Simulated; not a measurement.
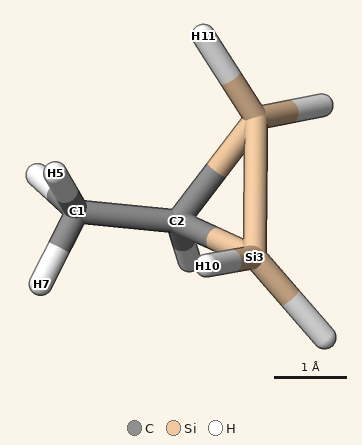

Figure 1. The starting structure (stick view, seen at a tilt; atoms are numbered from 1 in the order of the input). Bond lengths as drawn: C–C 1.44 Å, C–H 1.05 to 1.14 Å, C–Si 1.79 to 1.84 Å, H–Si 1.46 to 1.54 Å and Si–Si 2.20 Å.

**Geometry relaxation of C$_{2}$H$_{8}$Si$_{2}$**

- system: C$_{2}$H$_{8}$Si$_{2}$, SMILES CC1[SiH2][SiH2]1
- method: RKS PBE-D4/def2-SVP

The geometry: force-field start. Figures and captions count atoms from 1; the log counts them from 0 in places.

## What the program printed
```
Functional definition: PBE
  name "PBE"
  cite "Perdew, Burke & Ernzerhof, Phys. Rev. Lett. 77, 3865 (1996) doi:10.1103/PhysRevLett.77.3865"
  parent pbe
  parameter kappa = 0.804
  parameter beta = 0.06672455060314922
  exchange = pbe_x(kappa = kappa, mu = beta*pi^2/3)
  correlation = pbe_c(beta = beta)
1172 factors; their error is unknown
mean field evaluation 1: about -17927.6208 eV, gradient 6.8e1 eV
mean field evaluation 2: about -17879.0619 eV, gradient 1.4e2 eV
mean field evaluation 4: about -17939.7445 eV, gradient 7.5e0 eV
mean field evaluation 8: about -17939.9127 eV, gradient 2.8e-1 eV
mean field evaluation 16: about -17939.8270 eV, gradient 1.9e-3 eV
mean field -17939.82701558 eV, -659.2764827709 hartree, gradient 3.3e-5 eV, S^2 0.000000; 0 other end points of the search recorded, 0 dependent functions left out
the calculation of the forces begins
reference -17939.82705096 eV, -659.2764840713 hartree; 24, 24 occupied and 80, 80 virtual orbitals, 1172 factors
relax step   1: F+E_penalty+E_count = -17940.10724492 eV  Δ(F+E_penalty+E_count) = +0.000e0 eV  max|allowed force component| = 3.042e0 eV/Å  Δτ_max = 0.0000 Å  (29 SCF iters, accepted)
these checks for a lower state are left out or cut short: starts, cluster_reference, orbital_swaps, neighbouring_geometries, increment
1172 factors; their error is unknown
mean field -17940.35349564 eV, -659.2958305565 hartree, gradient 1.4e-5 eV, S^2 0.000000; 0 other end points of the search recorded, 0 dependent functions left out
the calculation of the forces begins
reference -17940.35353186 eV, -659.2958318875 hartree; 24, 24 occupied and 80, 80 virtual orbitals, 1172 factors
relax step   2: F+E_penalty+E_count = -17940.62700577 eV  Δ(F+E_penalty+E_count) = -5.198e-1 eV  max|allowed force component| = 1.344e0 eV/Å  Δτ_max = 0.1454 Å  (29 SCF iters, accepted)
these checks for a lower state are left out or cut short: starts, cluster_reference, orbital_swaps, neighbouring_geometries, increment
1172 factors; their error is unknown
mean field evaluation 32: about -17940.4572 eV, gradient 1.5e-3 eV
mean field -17940.45720008 eV, -659.2996416242 hartree, gradient 2.0e-5 eV, S^2 0.000000; 0 other end points of the search recorded, 0 dependent functions left out
the calculation of the forces begins
reference -17940.45723682 eV, -659.2996429746 hartree; 24, 24 occupied and 80, 80 virtual orbitals, 1172 factors
relax step   3: F+E_penalty+E_count = -17940.72696425 eV  Δ(F+E_penalty+E_count) = -9.996e-2 eV  max|allowed force component| = 4.537e-1 eV/Å  Δτ_max = 0.0808 Å  (29 SCF iters, accepted)
these checks for a lower state are left out or cut short: starts, cluster_reference, orbital_swaps, neighbouring_geometries, increment
1172 factors; their error is unknown
mean field -17940.46938525 eV, -659.3000894209 hartree, gradient 1.8e-5 eV, S^2 0.000000; 0 other end points of the search recorded, 0 dependent functions left out
the calculation of the forces begins
reference -17940.46942200 eV, -659.3000907715 hartree; 24, 24 occupied and 80, 80 virtual orbitals, 1172 factors
relax step   4: F+E_penalty+E_count = -17940.73927379 eV  Δ(F+E_penalty+E_count) = -1.231e-2 eV  max|allowed force component| = 3.047e-2 eV/Å  Δτ_max = 0.0249 Å  (30 SCF iters, accepted)
these checks for a lower state are left out or cut short: starts, cluster_reference, orbital_swaps, neighbouring_geometries, increment
1172 factors; their error is unknown
mean field -17940.47041170 eV, -659.3001271424 hartree, gradient 1.8e-5 eV, S^2 0.000000; 0 other end points of the search recorded, 0 dependent functions left out
the calculation of the forces begins
reference -17940.47044846 eV, -659.3001284934 hartree; 24, 24 occupied and 80, 80 virtual orbitals, 1172 factors
relax step   5: F+E_penalty+E_count = -17940.74011703 eV  Δ(F+E_penalty+E_count) = -8.432e-4 eV  max|allowed force component| = 3.454e-2 eV/Å  Δτ_max = 0.0111 Å  (31 SCF iters, accepted)
these checks for a lower state are left out or cut short: starts, cluster_reference, orbital_swaps, neighbouring_geometries, increment
1172 factors; their error is unknown
mean field -17940.47268916 eV, -659.3002108374 hartree, gradient 1.8e-5 eV, S^2 0.000000; 0 other end points of the search recorded, 0 dependent functions left out
the calculation of the forces begins
reference -17940.47272606 eV, -659.3002121936 hartree; 24, 24 occupied and 80, 80 virtual orbitals, 1172 factors
relax step   6: F+E_penalty+E_count = -17940.74175657 eV  Δ(F+E_penalty+E_count) = -1.640e-3 eV  max|allowed force component| = 7.539e-2 eV/Å  Δτ_max = 0.0497 Å  (28 SCF iters, accepted)
these checks for a lower state are left out or cut short: starts, cluster_reference, orbital_swaps, neighbouring_geometries, increment
1172 factors; their error is unknown
mean field -17940.47350878 eV, -659.3002409578 hartree, gradient 1.8e-5 eV, S^2 0.000000; 0 other end points of the search recorded, 0 dependent functions left out
the calculation of the forces begins
reference -17940.47354573 eV, -659.3002423159 hartree; 24, 24 occupied and 80, 80 virtual orbitals, 1172 factors
relax step   7: F+E_penalty+E_count = -17940.74226345 eV  Δ(F+E_penalty+E_count) = -5.069e-4 eV  max|allowed force component| = 3.703e-2 eV/Å  Δτ_max = 0.0185 Å  (31 SCF iters, accepted)
these checks for a lower state are left out or cut short: starts, cluster_reference, orbital_swaps, neighbouring_geometries, increment
1172 factors; their error is unknown
mean field evaluation 64: about -17940.5618 eV, gradient 1.3e-3 eV
mean field -17940.47384534 eV, -659.3002533263 hartree, gradient 1.8e-5 eV, S^2 0.000000; 0 other end points of the search recorded, 0 dependent functions left out
the calculation of the forces begins
reference -17940.47388234 eV, -659.3002546860 hartree; 24, 24 occupied and 80, 80 virtual orbitals, 1172 factors
relax step   8: F+E_penalty+E_count = -17940.74245798 eV  Δ(F+E_penalty+E_count) = -1.945e-4 eV  max|allowed force component| = 1.258e-2 eV/Å  Δτ_max = 0.0173 Å  (30 SCF iters, accepted)
```

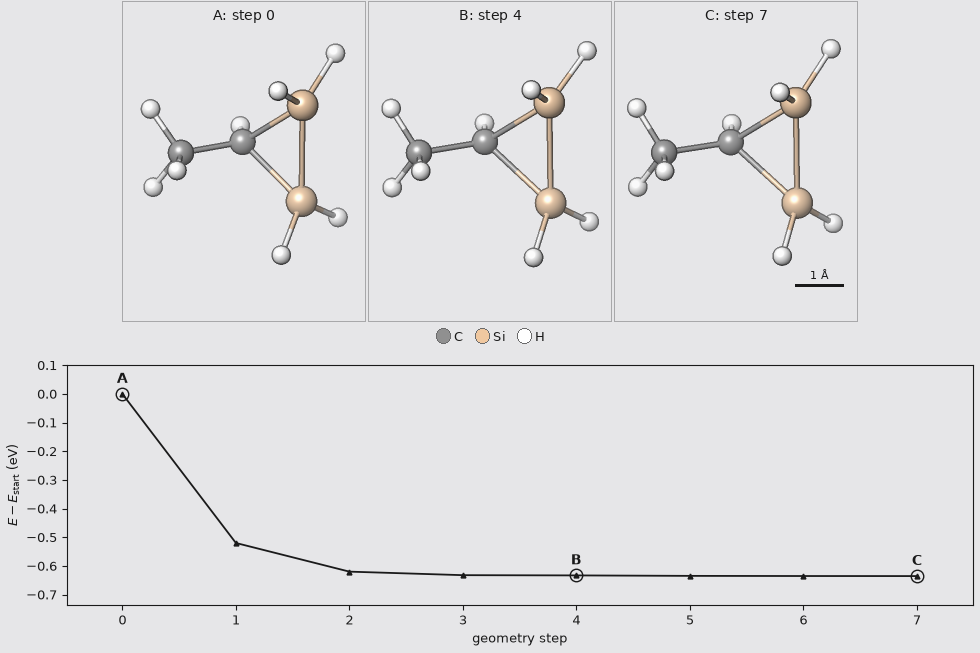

Figure 2. Frames of the relaxation (ball-and-stick view, seen at a tilt) above the curves, on which the letters mark them (the first geometry is step 0 here and step 1 in the log).

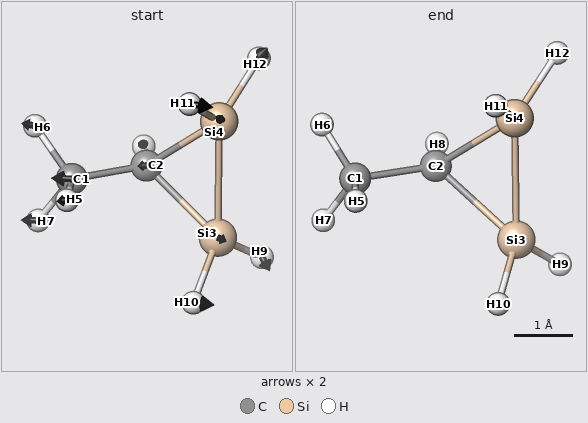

Figure 3. Before (left) and after (right) the relaxation, at one scale (ball-and-stick view, seen at a tilt). The black arrows give the displacements, magnified 2 times. H11 moves most after the best rigid fit: 0.22 Å. By element the largest moves are H 0.22 Å, C 0.19 Å, Si 0.09 Å. Distances before and after: C2–Si3 1.795 → 1.929 Å, C1–C2 1.436 → 1.526 Å, C2–Si4 1.842 → 1.929 Å, Si3–Si4 2.202 → 2.276 Å. Among the angles that change: C2–Si4–H12 108.8° → 117.6°, C2–C1–H5 118.9° → 111.7°, Si4–C2–H8 116.7° → 110.1°. Over 7 geometry steps the energy falls by 0.635 eV. Largest force component: 3 eV/Å at the start, 0.013 eV/Å at the end. (Atoms are counted from 1 in the order of the input.)

```
1172 factors; their error is unknown
mean field -17940.47384534 eV, -659.3002533263 hartree, gradient 2.0e-5 eV, S^2 0.000000; 1 other end points of the search recorded, 0 dependent functions left out
the calculation of the forces begins
reference -17940.47388234 eV, -659.3002546860 hartree; 24, 24 occupied and 80, 80 virtual orbitals, 1172 factors
Total energy: -17940.74249498 eV, -659.3101260184 hartree
Atom 0 at    -0.897985     1.175481    -0.641584 Å, force     0.004158    -0.012584     0.011705 eV/Å
Atom 1 at    -0.451783     0.085345     0.328652 Å, force    -0.002097     0.003972    -0.000696 eV/Å
Atom 2 at     1.372356    -0.078670     0.933996 Å, force     0.001726     0.002565    -0.002120 eV/Å
Atom 3 at     0.212690    -1.624036    -0.268633 Å, force     0.002090    -0.001030    -0.002473 eV/Å
Atom 4 at    -0.182798     1.294476    -1.481882 Å, force    -0.003176     0.000848     0.001644 eV/Å
Atom 5 at    -1.888598     0.944817    -1.088187 Å, force     0.002684     0.001876    -0.001385 eV/Å
Atom 6 at    -0.976104     2.163067    -0.139020 Å, force     0.001294    -0.001239    -0.003547 eV/Å
Atom 7 at    -1.150649    -0.052932     1.180400 Å, force     0.000650    -0.000905    -0.000646 eV/Å
Atom 8 at     1.608590    -0.164144     2.413711 Å, force    -0.002953     0.003011    -0.008108 eV/Å
Atom 9 at     2.366672     0.790004     0.219532 Å, force    -0.001229    -0.001625     0.005948 eV/Å
Atom 10 at     0.474927    -1.732432    -1.742834 Å, force    -0.003290    -0.003486     0.004962 eV/Å
Atom 11 at    -0.410418    -2.856276     0.319650 Å, force     0.000143     0.008598    -0.005284 eV/Å
Dipole moment:    -0.103728     0.072275     0.006731 e Å
```

## Trajectory as extended XYZ (Å, eV, eV/Å), 8 frames, from step=1 to step=8
```
12
Properties=species:S:1:pos:R:3:forces:R:3 step=1 energy=-17940.10724
C    -0.7679    1.0407   -0.6051   -2.4939   3.0420  -1.4031
C    -0.3969    0.0186    0.3333   -0.1956  -0.1630  -0.2749
Si    1.3140   -0.0499    0.8719    2.4489   0.1960   1.9530
Si    0.2602   -1.5746   -0.3175   -0.3888  -2.0606   0.4155
H    -0.1260    1.2168   -1.4775    0.4698  -0.1514  -0.2167
H    -1.8053    0.8712   -1.0325    0.5352  -0.0175   0.0580
H    -0.8759    2.0501   -0.0945    0.2084  -0.4237  -0.3503
H    -1.0775   -0.0424    1.1304   -1.4170  -0.3741   1.6195
H     1.4619   -0.1935    2.4009    0.1993   0.0231  -0.6685
H     2.2164    0.9212    0.1932    0.2149   0.1231   0.0278
H     0.3037   -1.5911   -1.7734    0.0803  -0.1897  -0.7902
H    -0.4298   -2.7224    0.4046    0.3387  -0.0041  -0.3702
12
Properties=species:S:1:pos:R:3:forces:R:3 step=2 energy=-17940.62701
C    -0.8323    1.1171   -0.6298   -0.9132   1.2098  -0.7395
C    -0.4294    0.0593    0.3425   -0.7267   0.1561   0.0517
Si    1.3297   -0.0498    0.9110    1.3438   0.0028   0.7065
Si    0.2191   -1.6015   -0.2801   -0.0253  -0.9041  -0.0539
H    -0.1435    1.2531   -1.4871    0.1935  -0.1368   0.0082
H    -1.8375    0.9233   -1.0915    0.2747  -0.0547   0.1542
H    -0.9164    2.1310   -0.1545    0.0827  -0.2953  -0.0524
H    -1.1471   -0.0301    1.1587   -0.3921  -0.1400   0.4853
H     1.5925   -0.2440    2.3896   -0.0499   0.0459  -0.2112
H     2.2785    0.9155    0.2670    0.0463  -0.0079  -0.0276
H     0.3184   -1.6866   -1.7627    0.0707  -0.0532  -0.2021
H    -0.3553   -2.8426    0.3706    0.0955   0.1773  -0.1193
12
Properties=species:S:1:pos:R:3:forces:R:3 step=3 energy=-17940.72696
C    -0.8763    1.1664   -0.6522   -0.0818  -0.1184   0.2476
C    -0.4877    0.0879    0.3624    0.4536  -0.2566  -0.1405
Si    1.3730   -0.0702    0.9180   -0.2317   0.0712   0.0594
Si    0.2171   -1.6121   -0.2822   -0.1972   0.1317   0.1084
H    -0.1375    1.2516   -1.4783   -0.0410  -0.0153   0.0586
H    -1.8626    0.9396   -1.1075   -0.0137   0.0564  -0.0673
H    -0.9441    2.1593   -0.1609   -0.0123   0.0641  -0.0662
H    -1.1959   -0.0425    1.2121    0.0699   0.0801  -0.1698
H     1.6145   -0.2314    2.3908    0.0378  -0.0043  -0.0146
H     2.3344    0.8690    0.2491   -0.0120  -0.0062  -0.0019
H     0.3902   -1.7230   -1.7693   -0.0011   0.0113   0.0089
H    -0.3482   -2.8499    0.3517    0.0294  -0.0139  -0.0226
12
Properties=species:S:1:pos:R:3:forces:R:3 step=4 energy=-17940.73927
C    -0.8798    1.1631   -0.6445    0.0130   0.0089  -0.0225
C    -0.4703    0.0818    0.3522    0.0102   0.0152  -0.0305
Si    1.3664   -0.0669    0.9245    0.0142  -0.0109   0.0272
Si    0.2085   -1.6111   -0.2778   -0.0039  -0.0296   0.0109
H    -0.1457    1.2542   -1.4729   -0.0175   0.0122   0.0039
H    -1.8643    0.9433   -1.1084   -0.0133  -0.0112  -0.0051
H    -0.9499    2.1613   -0.1633    0.0049   0.0102   0.0117
H    -1.1865   -0.0337    1.1908    0.0089  -0.0190   0.0181
H     1.6217   -0.2322    2.3937   -0.0041   0.0139   0.0039
H     2.3333    0.8630    0.2523   -0.0042   0.0013  -0.0105
H     0.3890   -1.7223   -1.7634    0.0060   0.0085  -0.0007
H    -0.3455   -2.8558    0.3505   -0.0142   0.0004  -0.0064
12
Properties=species:S:1:pos:R:3:forces:R:3 step=5 energy=-17940.74012
C    -0.8805    1.1642   -0.6448   -0.0028  -0.0009   0.0017
C    -0.4663    0.0808    0.3491    0.0032   0.0264  -0.0345
Si    1.3686   -0.0693    0.9262   -0.0001  -0.0069   0.0125
Si    0.2095   -1.6147   -0.2763   -0.0029  -0.0081   0.0082
H    -0.1504    1.2611   -1.4756   -0.0025  -0.0003   0.0035
H    -1.8661    0.9424   -1.1065   -0.0032  -0.0032   0.0041
H    -0.9512    2.1611   -0.1601   -0.0012  -0.0014   0.0066
H    -1.1797   -0.0373    1.1899    0.0042  -0.0128   0.0111
H     1.6196   -0.2230    2.3975   -0.0016   0.0110   0.0010
H     2.3337    0.8590    0.2492    0.0043  -0.0068  -0.0081
H     0.3956   -1.7227   -1.7614    0.0111   0.0015   0.0001
H    -0.3559   -2.8571    0.3468   -0.0085   0.0015  -0.0061
12
Properties=species:S:1:pos:R:3:forces:R:3 step=6 energy=-17940.74176
C    -0.8891    1.1696   -0.6425   -0.0345  -0.0129   0.0429
C    -0.4575    0.0805    0.3397   -0.0069   0.0708  -0.0754
Si    1.3715   -0.0744    0.9316   -0.0079  -0.0256   0.0021
Si    0.2102   -1.6219   -0.2720    0.0158  -0.0006   0.0218
H    -0.1696    1.2833   -1.4797    0.0201  -0.0223   0.0056
H    -1.8777    0.9417   -1.0971    0.0202   0.0145   0.0218
H    -0.9630    2.1616   -0.1463   -0.0128  -0.0264  -0.0084
H    -1.1628   -0.0479    1.1869    0.0037  -0.0047  -0.0014
H     1.6123   -0.1825    2.4097    0.0030   0.0050  -0.0203
H     2.3513    0.8187    0.2265   -0.0054  -0.0096   0.0110
H     0.4443   -1.7253   -1.7516   -0.0028  -0.0038   0.0138
H    -0.3930   -2.8590    0.3285    0.0076   0.0154  -0.0135
12
Properties=species:S:1:pos:R:3:forces:R:3 step=7 energy=-17940.74226
C    -0.8938    1.1722   -0.6418   -0.0048  -0.0167   0.0284
C    -0.4527    0.0823    0.3333   -0.0083   0.0370  -0.0328
Si    1.3735   -0.0778    0.9337   -0.0093   0.0055   0.0004
Si    0.2129   -1.6244   -0.2692   -0.0060   0.0020  -0.0029
H    -0.1767    1.2892   -1.4807    0.0058  -0.0075   0.0018
H    -1.8836    0.9422   -1.0920    0.0133   0.0074   0.0111
H    -0.9704    2.1616   -0.1417   -0.0055  -0.0149  -0.0075
H    -1.1547   -0.0513    1.1829    0.0032  -0.0061   0.0028
H     1.6122   -0.1666    2.4133   -0.0030  -0.0038  -0.0149
H     2.3592    0.8049    0.2239   -0.0013  -0.0133   0.0037
H     0.4596   -1.7294   -1.7467    0.0047  -0.0022   0.0112
H    -0.4086   -2.8582    0.3187    0.0112   0.0124  -0.0013
12
Properties=species:S:1:pos:R:3:forces:R:3 step=8 energy=-17940.74246
C    -0.8980    1.1755   -0.6416    0.0042  -0.0126   0.0117
C    -0.4518    0.0853    0.3287   -0.0021   0.0040  -0.0007
Si    1.3724   -0.0787    0.9340    0.0017   0.0026  -0.0021
Si    0.2127   -1.6240   -0.2686    0.0021  -0.0010  -0.0025
H    -0.1828    1.2945   -1.4819   -0.0032   0.0008   0.0016
H    -1.8886    0.9448   -1.0882    0.0027   0.0019  -0.0014
H    -0.9761    2.1631   -0.1390    0.0013  -0.0012  -0.0035
H    -1.1506   -0.0529    1.1804    0.0006  -0.0009  -0.0006
H     1.6086   -0.1641    2.4137   -0.0030   0.0030  -0.0081
H     2.3667    0.7900    0.2195   -0.0012  -0.0016   0.0059
H     0.4749   -1.7324   -1.7428   -0.0033  -0.0035   0.0050
H    -0.4104   -2.8563    0.3196    0.0001   0.0086  -0.0053
```

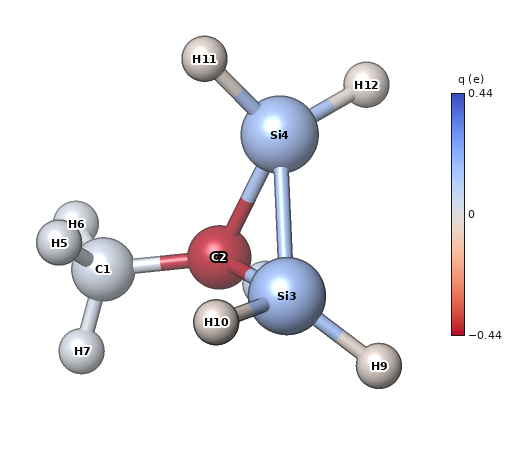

Figure 4. Mulliken charges, as the colour of each atom (ball-and-stick view, seen at a tilt; atoms are numbered from 1 in the order of the input). By element: C −0.42 to +0.05, Si +0.16 and H −0.03 to +0.08 e.

This output came from the following input.

## The input
```yaml
crystal:
  periodic: [false, false, false]
  atoms:
    - {symbol: C, position_ang: [-0.767900, 1.040700, -0.605100]}
    - {symbol: C, position_ang: [-0.396900, 0.018600, 0.333300]}
    - {symbol: Si, position_ang: [1.314000, -0.049900, 0.871900]}
    - {symbol: Si, position_ang: [0.260200, -1.574600, -0.317500]}
    - {symbol: H, position_ang: [-0.126000, 1.216800, -1.477500]}
    - {symbol: H, position_ang: [-1.805300, 0.871200, -1.032500]}
    - {symbol: H, position_ang: [-0.875900, 2.050100, -0.094500]}
    - {symbol: H, position_ang: [-1.077500, -0.042400, 1.130400]}
    - {symbol: H, position_ang: [1.461900, -0.193500, 2.400900]}
    - {symbol: H, position_ang: [2.216400, 0.921200, 0.193200]}
    - {symbol: H, position_ang: [0.303700, -1.591100, -1.773400]}
    - {symbol: H, position_ang: [-0.429800, -2.722400, 0.404600]}
basis:
  gaussian: {orbitals: def2-SVP}
hamiltonian: {xc: pbe, dispersion: d4}
relax: {f_tol: 0.03, max_steps: 200}
```

Launched with:
```bash
dft run in.yaml --threads 4 --pin off --events-out ev --progress --plain --max-ram 10444MiB
```

## Summary

```tsv
quantity	value
outcome	converged
total energy	−17940.7425 eV
mean-field energy	−17940.4739 eV
dispersion energy	−0.2686 eV
SCF solution under orbital rotations	stable
largest force (length of the vector) at the end	0.018 eV/Å
dipole moment	0.61 D
hardware	4 threads of AMD EPYC, 163 GiB of memory available, shared host
wall time	9 s (CPU time 32 s)
peak memory	0.16 GiB
```
